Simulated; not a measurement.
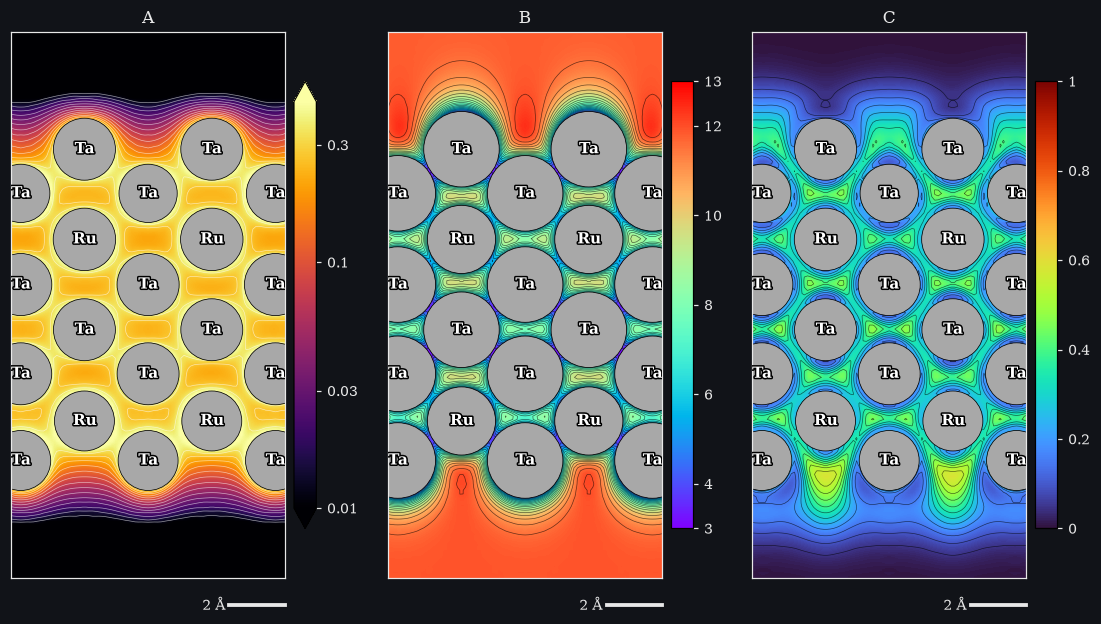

Ta₃Ru (slab): 3 fields on the (100) plane of the calculation cell, a cut from vacuum to vacuum, with unlabelled colour scales. Grey discs cover the atomic cores.

Computed without spin polarisation.

All numbers below come from DFT PBE, scalar-relativistic, plane waves, PAW.

Question: The panels show electron localisation function, electrostatic potential energy of an electron and valence pseudo-density in some order. Assign them.

Answer: Panel A: valence pseudo-density. Panel B: electrostatic potential energy of an electron (low next to the atoms, rising into the space between them). Panel C: electron localisation function. From the grid: Ta–Ru (2.69 Å): ρ is about 0.41 e/Å³ halfway; the ELF is about 0.35 at the midpoint.

Time and hardware: the PBE single point behind this (16 atoms in its input) took 4.4 min of wall time on 4 threads of Intel Xeon at 2.5 GHz (Skylake/Cascade Lake), with a peak memory of 3.3 GiB. The host was shared, and the program was a development build.
